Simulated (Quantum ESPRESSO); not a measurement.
# LiF (Griceite): phonons by linear response

How does LiF (Griceite) vibrate, and is this structure a minimum?

Calculated with Quantum ESPRESSO 7.5; DFT LDA, scalar-relativistic, plane waves, PseudoDojo norm-conserving pseudopotentials.

## 1. Starting point

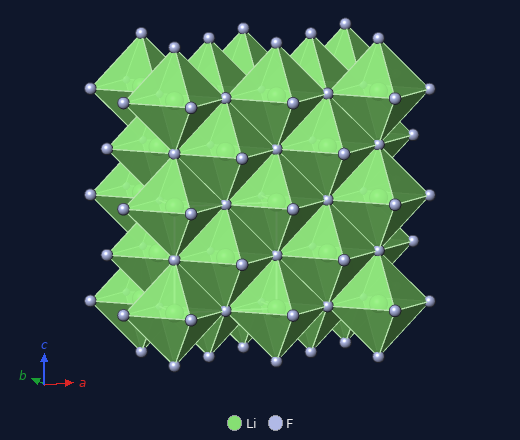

The starting structure, seen slightly off an axis (lithium green, fluorine light blue). 2×1×2 cells are drawn. This picture shows the conventional cell, with its axes. Some periodic images of atoms are drawn too.

## 2. A probe with smearing

Before anything dear is run, a loose run with smearing shows whether this is a metal and how far the cell is from rest.

Input file probe.in:

```
&control
   calculation = 'scf'
   prefix = 'x'
   outdir = './tmp'
   pseudo_dir = './pseudo'
   tprnfor = .true.
   tstress = .true.
   verbosity = 'high'
/
&system
   ibrav = 0
   nat = 2
   ntyp = 2
   ecutwfc = 84.0
   occupations = 'smearing'
   smearing = 'gaussian'
   degauss = 0.01
/
&electrons
   conv_thr = 1.0d-07
   mixing_beta = 0.7
   electron_maxstep = 100
/
ATOMIC_SPECIES
 Li      6.9400  Li.upf
 F      18.9984  F.upf
CELL_PARAMETERS angstrom
    -2.014000000    0.000000000    2.014000000
     0.000000000    2.014000000    2.014000000
    -2.014000000    2.014000000    0.000000000
ATOMIC_POSITIONS crystal
 Li     0.000000000   0.000000000   0.000000000
 F      0.500000000   0.500000000   0.500000000
K_POINTS automatic
 8 8 8 0 0 0
```

Launch:

```bash
$ OMP_NUM_THREADS=1 mpirun -n 4 pw.x -nk 4 -in probe.in > probe.out
```

Log:

```text
[banners, grids, parts of the stress and lines that vanish by symmetry left out]
Program PWSCF v.7.5
     Message from routine setup:
     using ibrav=0 with symmetry is DISCOURAGED, use correct ibrav instead
[...]
kinetic-energy cutoff     =      84.0000  Ry
     charge density cutoff     =     336.0000  Ry
     scf convergence threshold =      1.0E-07
[...]
Exchange-correlation= SLA  PW   NOGX NOGC
                           (   1   4   0   0   0   0   0)
[...]
48 Sym. Ops., with inversion, found
[...]
(     0          1          0      )
                  (     0          0          1      )
[...]
(  0.0000000  1.0000000  0.0000000 )
                  ( -0.0000000 -0.0000000  1.0000000 )
[...]
(     1          0         -1      )
                  (     0          0         -1      )
[...]
( -0.0000000 -1.0000000 -0.0000000 )
[...]
(     0          1         -1      )
                  (     0          1          0      )
[...]
( -1.0000000  0.0000000  0.0000000 )
                  (  0.0000000  1.0000000 -0.0000000 )
[...]
number of k points=    29  Gaussian smearing, width (Ry)=  0.0100
[...]
End of self-consistent calculation
[...]
the Fermi energy is     4.7653 ev
!    total energy              =     -63.66078922 Ry
[...]
convergence has been achieved in   7 iterations
[...]
atom    1 type  1   force =     0.00000000    0.00000000    0.00000000
     atom    2 type  2   force =     0.00000000   -0.00000000    0.00000000
[...]
Total force =     0.000000     Total SCF correction =     0.000000
[...]
total   stress  (Ry/bohr**3)                   (kbar)     P=      -67.02
[...]
XML data file, charge density, pseudopotentials, collected wavefunctions

   JOB DONE.
```

It took 1.7 s on 4 MPI ranks of Arm Neoverse V1, shared host.

Numbers from this step:

| Property | Result |
| --- | --- |
| volume per atom | 8.169 Å³ |
| pressure | -6.702 GPa |
| gap on the k-mesh | 8.864 eV |

A gap of 8.9 eV opens on this mesh, so the crystal is taken as an insulator; the start stands at -6.7 GPa.

## 3. Relaxing the cell and atoms

The relaxation runs at a cutoff a fifth above that of the response, since stress converges more slowly with the basis than frequencies do. Forces and stress are brought to rest with tight thresholds.

Input file relax.in:

```
&control
   calculation = 'vc-relax'
   prefix = 'x'
   outdir = './tmp'
   pseudo_dir = './pseudo'
   tprnfor = .true.
   tstress = .true.
   forc_conv_thr = 2.0d-05
   etot_conv_thr = 1.0d-07
   nstep = 40
/
&system
   ibrav = 0
   nat = 2
   ntyp = 2
   ecutwfc = 101
   occupations = 'fixed'
   nbnd = 7
/
&electrons
   conv_thr = 1.0d-11
   mixing_beta = 0.7
   electron_maxstep = 100
/
&ions
/
&cell
   press_conv_thr = 0.2
/
ATOMIC_SPECIES
 Li      6.9400  Li.upf
 F      18.9984  F.upf
CELL_PARAMETERS angstrom
    -2.014000000    0.000000000    2.014000000
     0.000000000    2.014000000    2.014000000
    -2.014000000    2.014000000    0.000000000
ATOMIC_POSITIONS crystal
 Li     0.000000000   0.000000000   0.000000000
 F      0.500000000   0.500000000   0.500000000
K_POINTS automatic
 8 8 8 0 0 0
```

Launch:

```bash
$ OMP_NUM_THREADS=1 mpirun -n 4 pw.x -nk 4 -in relax.in > relax.out
```

Log:

```text
[banners, grids, parts of the stress and lines that vanish by symmetry left out]
[banner, memory and clock lines left out]
Program PWSCF v.7.5

[...]
kinetic-energy cutoff     =     101.0000  Ry
     charge density cutoff     =     404.0000  Ry
     scf convergence threshold =      1.0E-11
[...]
energy convergence thresh.=      1.0E-07
     force convergence thresh. =      2.0E-05
     press convergence thresh. =      2.0E-01
     Exchange-correlation= SLA  PW   NOGX NOGC
                           (   1   4   0   0   0   0   0)
[...]
48 Sym. Ops., with inversion, found
[...]
number of k points=    29
[...]
End of self-consistent calculation
[...]
highest occupied, lowest unoccupied level (ev):     0.5007    9.3649
!    total energy              =     -63.66081517 Ry
[...]
convergence has been achieved in   8 iterations
[...]
atom    1 type  1   force =     0.00000000   -0.00000000   -0.00000000
     atom    2 type  2   force =    -0.00000000    0.00000000    0.00000000
     Total force =     0.000000     Total SCF correction =     0.000000
[...]
total   stress  (Ry/bohr**3)                   (kbar)     P=      -66.56
[...]
number of bfgs steps    =   0
[...]
CELL_PARAMETERS (angstrom)
[...]
ATOMIC_POSITIONS (crystal)
Li              -0.0000000000       -0.0000000000       -0.0000000000
F                0.5000000000        0.5000000000        0.5000000000
[...]
New effective cutoffs (rho, wfc):  412.65  103.29
[...]
End of self-consistent calculation
[...]
highest occupied, lowest unoccupied level (ev):     0.7776    9.9558
!    total energy              =     -63.66223067 Ry
[...]
convergence has been achieved in   6 iterations
[...]
atom    1 type  1   force =    -0.00000000   -0.00000000   -0.00000000
     atom    2 type  2   force =     0.00000000    0.00000000    0.00000000
     Total force =     0.000000     Total SCF correction =     0.000000
[...]
total   stress  (Ry/bohr**3)                   (kbar)     P=      -45.32
[...]
number of bfgs steps    =   1
[...]
CELL_PARAMETERS (angstrom)
[...]
ATOMIC_POSITIONS (crystal)
Li               0.0000000000       -0.0000000000        0.0000000000
F                0.5000000000        0.5000000000        0.5000000000
[...]
New effective cutoffs (rho, wfc):  427.19  106.93
[...]
End of self-consistent calculation
[...]
highest occupied, lowest unoccupied level (ev):     1.2226   10.9064
!    total energy              =     -63.66320560 Ry
[...]
convergence has been achieved in   7 iterations
[...]
atom    1 type  1   force =    -0.00000000   -0.00000000    0.00000000
     atom    2 type  2   force =     0.00000000    0.00000000    0.00000000
     Total force =     0.000000     Total SCF correction =     0.000000
[...]
total   stress  (Ry/bohr**3)                   (kbar)     P=       -6.03
[...]
number of bfgs steps    =   2
[...]
CELL_PARAMETERS (angstrom)
[...]
ATOMIC_POSITIONS (crystal)
[...]
New effective cutoffs (rho, wfc):  429.40  107.48
[...]
End of self-consistent calculation
[...]
highest occupied, lowest unoccupied level (ev):     1.2913   11.0534
!    total energy              =     -63.66322002 Ry
[...]
convergence has been achieved in   7 iterations
[...]
atom    1 type  1   force =     0.00000000    0.00000000    0.00000000
     atom    2 type  2   force =    -0.00000000   -0.00000000   -0.00000000
     Total force =     0.000000     Total SCF correction =     0.000000
[...]
total   stress  (Ry/bohr**3)                   (kbar)     P=        0.62
[...]
number of bfgs steps    =   3
[...]
CELL_PARAMETERS (angstrom)
[...]
ATOMIC_POSITIONS (crystal)
[...]
New effective cutoffs (rho, wfc):  429.19  107.43
[...]
End of self-consistent calculation
[...]
highest occupied, lowest unoccupied level (ev):     1.2849   11.0396
!    total energy              =     -63.66322017 Ry
[...]
convergence has been achieved in   5 iterations
[...]
atom    1 type  1   force =    -0.00000000   -0.00000000   -0.00000000
     atom    2 type  2   force =    -0.00000000   -0.00000000    0.00000000
     Total force =     0.000000     Total SCF correction =     0.000000
[...]
total   stress  (Ry/bohr**3)                   (kbar)     P=       -0.01
[...]
number of bfgs steps    =   4
[...]
small trust_radius: resetting bfgs history
[...]
CELL_PARAMETERS (angstrom)
[...]
ATOMIC_POSITIONS (crystal)
[...]
New effective cutoffs (rho, wfc):  429.19  107.43
[...]
End of self-consistent calculation
[...]
highest occupied, lowest unoccupied level (ev):     1.2849   11.0397
!    total energy              =     -63.66322017 Ry
[...]
convergence has been achieved in   2 iterations
[...]
atom    1 type  1   force =    -0.00000000   -0.00000000    0.00000000
     atom    2 type  2   force =     0.00000000    0.00000000   -0.00000000
     Total force =     0.000000     Total SCF correction =     0.000000
[...]
total   stress  (Ry/bohr**3)                   (kbar)     P=       -0.00
[...]
bfgs converged in   6 scf cycles and   5 bfgs steps
[...]
End of BFGS Geometry Optimization
     Final enthalpy           =     -63.6632201698 Ry
     File ./tmp/x.bfgs deleted, as requested
[...]
CELL_PARAMETERS (angstrom)
[...]
ATOMIC_POSITIONS (crystal)
Li               0.0000000000       -0.0000000000       -0.0000000000
F                0.5000000000        0.5000000000        0.5000000000
[...]
Final scf calculation at the relaxed structure.
[...]
kinetic-energy cutoff     =     101.0000  Ry
     charge density cutoff     =     404.0000  Ry
     scf convergence threshold =      1.0E-13
[...]
press convergence thresh. =      2.0E-01
     Exchange-correlation= SLA  PW   NOGX NOGC
                           (   1   4   0   0   0   0   0)
[...]
48 Sym. Ops., with inversion, found
[...]
number of k points=    29
[...]
End of self-consistent calculation
[...]
highest occupied, lowest unoccupied level (ev):     1.2849   11.0397
!    total energy              =     -63.66321523 Ry
[...]
convergence has been achieved in   9 iterations
[...]
atom    1 type  1   force =    -0.00000000   -0.00000000    0.00000000
     atom    2 type  2   force =     0.00000000    0.00000000    0.00000000
     Total force =     0.000000     Total SCF correction =     0.000000
[...]
total   stress  (Ry/bohr**3)                   (kbar)     P=       -0.11
[...]
XML data file, charge density, pseudopotentials, collected wavefunctions
```

It took 10 s on 4 MPI ranks.

Relaxation path:

```tsv
step	energy less that of the first step (eV)	largest force (eV/Å)	pressure (GPa)	volume (Å³)
1	0.0000	0.0000	-6.66	16.34
2	-0.0193	0.0000	-4.53	15.79
3	-0.0325	0.0000	-0.60	14.99
4	-0.0327	0.0000	0.06	14.88
5	-0.0327	0.0000	0.00	14.89
6	-0.0327	0.0000	0.00	14.89
7	-0.0327	0.0000	-0.01	14.89
```

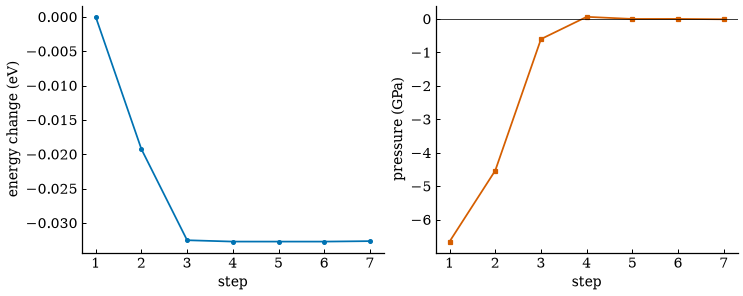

Energy and pressure along the relaxation.

```tsv
conventional cell, symmetrised	before	after	change
a (Å)	4.028	3.905	-3.1 %
b (Å)	4.028	3.905	-3.1 %
c (Å)	4.028	3.905	-3.1 %
volume (Å³/atom)	8.17	7.44	-8.9 %
```

Final coordinates:

```
CELL_PARAMETERS angstrom
-1.95248 0.00000 1.95248
0.00000 1.95248 1.95248
-1.95248 1.95248 0.00000
ATOMIC_POSITIONS crystal
Li 0.00000 0.00000 0.00000
F 0.50000 0.50000 0.50000
```

The last row of the table of steps is pw.x's closing run on a basis chosen anew for the final cell, so its energy can jump.

Numbers from this step:

```yaml
volume_per_atom: 7.443 Å³
pressure: -0.01100 GPa
gap_on_the_k_mesh: 9.755 eV
```

The volume changes by -8.9 % from the cell with which this run began.

## 4. Self-consistent run for the response

Perturbation theory inherits every error of the wavefunctions, so the threshold is set near the limit of the arithmetic. With a gap, occupations are fixed, which also allows the response to an electric field.

Input file scf.in:

```
&control
   calculation = 'scf'
   prefix = 'x'
   outdir = './tmp'
   pseudo_dir = './pseudo'
   tprnfor = .true.
   tstress = .true.
/
&system
   ibrav = 0
   nat = 2
   ntyp = 2
   ecutwfc = 84.0
   occupations = 'fixed'
   nbnd = 7
/
&electrons
   conv_thr = 1.0d-12
   mixing_beta = 0.7
   electron_maxstep = 100
/
ATOMIC_SPECIES
 Li      6.9400  Li.upf
 F      18.9984  F.upf
CELL_PARAMETERS angstrom
    -1.952480390    0.000000000    1.952480390
     0.000000000    1.952480390    1.952480390
    -1.952480390    1.952480390    0.000000000
ATOMIC_POSITIONS crystal
 Li     0.000000000   0.000000000   0.000000000
 F      0.500000000   0.500000000   0.500000000
K_POINTS automatic
 8 8 8 0 0 0
```

Launch:

```bash
$ OMP_NUM_THREADS=1 mpirun -n 4 pw.x -nk 4 -in scf.in > scf.out
```

Log:

```text
[banners, grids, parts of the stress and lines that vanish by symmetry left out]
[banner, memory and clock lines left out]
Program PWSCF v.7.5

[...]
kinetic-energy cutoff     =      84.0000  Ry
     charge density cutoff     =     336.0000  Ry
     scf convergence threshold =      1.0E-12
[...]
Exchange-correlation= SLA  PW   NOGX NOGC
                           (   1   4   0   0   0   0   0)
[...]
48 Sym. Ops., with inversion, found
[...]
number of k points=    29
[...]
End of self-consistent calculation
[...]
highest occupied, lowest unoccupied level (ev):     1.2849   11.0398
!    total energy              =     -63.66318950 Ry
[...]
convergence has been achieved in   9 iterations
[...]
atom    1 type  1   force =     0.00000000    0.00000000   -0.00000000
     atom    2 type  2   force =    -0.00000000   -0.00000000    0.00000000
     Total force =     0.000000     Total SCF correction =     0.000000
[...]
total   stress  (Ry/bohr**3)                   (kbar)     P=       -0.16
[...]
XML data file, charge density, pseudopotentials, collected wavefunctions
```

Elapsed: 1.6 s, on 4 MPI ranks; 6.1 s of CPU time.

Numbers from this step:

| Property | Result |
| --- | --- |
| pressure | -0.016 GPa |

The cell stands at -0.016 GPa, close enough for phonons.

(Part 1 of 3 ends here.)

[Host names and launcher messages were left out of these logs when they were recorded.]

[Logs are printed without paths, hosts, clocks, repeated set-up lines and the standing remarks that a program may print on its own settings, such as how far it seeks lower states.]

[Hosts, paths, dates, database ids (printed as entryN), source tags and the programs' standing remarks are cut or masked in the printed files.]
